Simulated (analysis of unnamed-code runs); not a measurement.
# Configuration-coordinate diagram: V_O(2) in Li₃VO₄

An O vacancy (V_O(2)) in Li₃VO₄ (Pmn2₁), in a supercell of 256 atoms, LDA. The upper curve is the defect before it captures an electron that waits at the conduction-band edge, the lower one after the capture. Points are runs on the straight line between the two relaxed structures, lines harmonic fits.

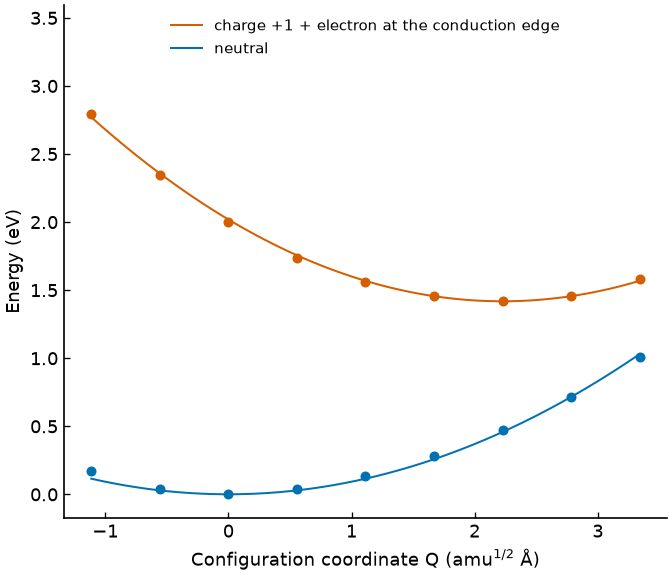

The two minima lie 2.23 amu¹ᐟ² Å apart, and the upper one is 1.42 eV higher. That 1.42 eV is the energy set free when the electron is captured; LDA makes gaps too small as a rule, so the true one is probably larger. The fitted curves cross 1.05 eV above the upper minimum, at Q = 5.18, beyond the computed points, so that figure rests on the fits. The curvatures amount to vibrations of 28 meV below and 32 meV above; with the relaxation energies of 0.47 and 0.58 eV this gives Huang–Rhys factors of 17.1 and 18.2. Whether Li₃VO₄ takes this structure at room conditions isn't tested here. The diagram follows a single effective mode.

Measured cost of this study's runs, whether or not they are used above, on shared hosts:

| run | level | formula | atoms | charge | k-mesh | cutoff | hardware | runs | wall time |
| --- | --- | --- | --- | --- | --- | --- | --- | --- | --- |
| cell relaxation | LDA | Li3VO4 | 16 | 0 | 5×5×6 | 420 eV | 1 × NVIDIA GB200 with 12 threads of Arm Neoverse V2 | 1 | 6.4 s |
| SCF | LDA | Li3VO4; Li96V32O127 | 16 to 256 | 0 | 1×1×1 to 5×5×6 | 420 eV | 1 × NVIDIA GB200 with 12 threads of Arm Neoverse V2 | 5 | 1.6 to 5.9 s each |
| relaxation of atoms | LDA | Li3VO4; Li96V32O127 | 32 to 256 | 0 | 1×1×1 to 2×2×2 | 420 eV | 1 × NVIDIA GB200 with 12 threads of Arm Neoverse V2 | 4 | 2.3 to 16 s each |
| relaxation of atoms | LDA, spin-polarised | Li96V32O127 | 255 | +1 | 1×1×1 | 420 eV | 1 × NVIDIA GB200 with 12 threads of Arm Neoverse V2 | 1 | 20 s |
| write-host-input (post-processing) | LDA | Li3VO4 | 16 | 0 | – | – | 12 threads of Arm Neoverse V2 | 2 | 0.47 to 0.57 s each |
| SCF and fields at the nuclei | LDA, spin-polarised | Li96V32O127 | 255 | +1 | 1×1×1 | 420 eV | 1 × NVIDIA GB200 with 12 threads of Arm Neoverse V2 | 1 | 20 s |
| SCF and bands | LDA | Li3VO4 | 16 | 0 | 5×5×6 | 420 eV | 1 × NVIDIA GB200 with 12 threads of Arm Neoverse V2 | 1 | 4 s |
| place-levels (post-processing) | LDA | Li96V32O127 | 255 | 0 | – | – | 12 threads of Arm Neoverse V2 | 1 | 0.46 s |
| SCF, from a saved state | LDA, spin-polarised | Li96V32O127 | 255 | +1 | 1×1×1 | 420 eV | 1 × NVIDIA GB200 with 12 threads of Arm Neoverse V2 | 9 | 4.9 to 7.6 s each |
| SCF, from a saved state | LDA | Li96V32O127 | 255 | 0 | 1×1×1 | 420 eV | 1 × NVIDIA GB200 with 12 threads of Arm Neoverse V2 | 9 | 3.1 to 5.9 s each |

Each time is that of one step. Some steps read the files of earlier runs, which need not all be listed here.
